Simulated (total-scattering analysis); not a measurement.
# Cooling Pd₅₆Pt₄₄: from the melt to an amorphous solid

Here are three simulated samples of Pd₅₆Pt₄₄ that differ in temperature. The method: classical molecular dynamics, EAM universal-3 functions (Foiles, Baskes and Daw, Phys. Rev. B 33, 7983 (1986)). Each curve is an average over some 8 ps. The melt was made from a random start and cooled at 50 K/ps.

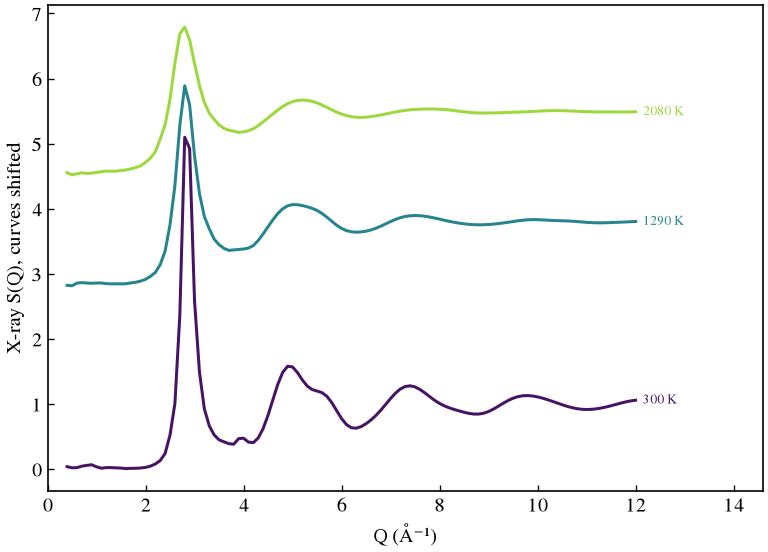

| temperature (K) | density (g/cm³) | highest peak of S(Q) (Å⁻¹) | S there |
| --- | --- | --- | --- |
| 300 | 15.93 | 2.85 | 5.55 |
| 1290 | 15.24 | 2.82 | 3.11 |
| 2080 | 14.57 | 2.78 | 2.31 |

On cooling from 2080 to 300 K the highest peak of S(Q) grows from 2.31 to 5.55: the colder the sample, the sharper its local order. The hottest sample is 8.5 % less dense than the coldest. At 300 K the atoms hardly diffuse any more, yet the curve still looks like a liquid's: broad waves and no sharp lines. That is what marks an amorphous solid. So fast a quench leaves no time for crystals; at ordinary rates they may well form.

Run time: 24 s on 1 thread of Intel Xeon 6975P-C (Granite Rapids), shared host (LAMMPS, dynamics of 49188 steps in all, Pd167Pt133, 600 atoms).
